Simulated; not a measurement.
# Zone-centre vibrations of WS₂

Tungstenite (WS₂), trigonal, space group R3m (No. 160); a = 3.128 Å and c = 18.161 Å. The modes were computed with LDA by linear response (a plane-wave cutoff of 952 eV and 9 × 9 × 9 k-points). Each line is drawn with a width of 12 cm⁻¹, chosen for the plot; the lines are those of transverse modes, and the longitudinal ones of polar modes lie higher.

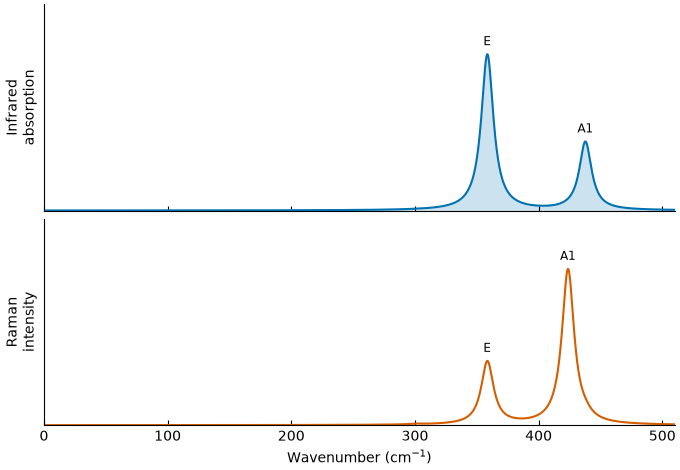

The primitive cell has three atoms, so there are 6 optical modes at the zone centre; they fall on four frequencies. In the infrared spectrum the E mode at 358.6 cm⁻¹ stands out. The strongest Raman line is the A1 one at 423.8 cm⁻¹. The crystal lacks a centre of inversion, which lets modes appear in both spectra: 359 and 438 cm⁻¹.

```
frequency (cm⁻¹)  modes  symmetry  infrared (strongest = 100)  Raman (strongest = 100)
           301.4      2         E                           0                      0.4
           358.6      2         E                         100                       41
           423.8      1        A1                         0.1                      100
           437.8      1        A1                          44                      2.0
```

Measured cost: 8.9 min on 8 threads of Arm Neoverse V1, shared host (DFPT phonons and Raman tensors, LDA, WS2, 3 atoms, k-mesh 9×9×9, cutoff 952.4 eV).
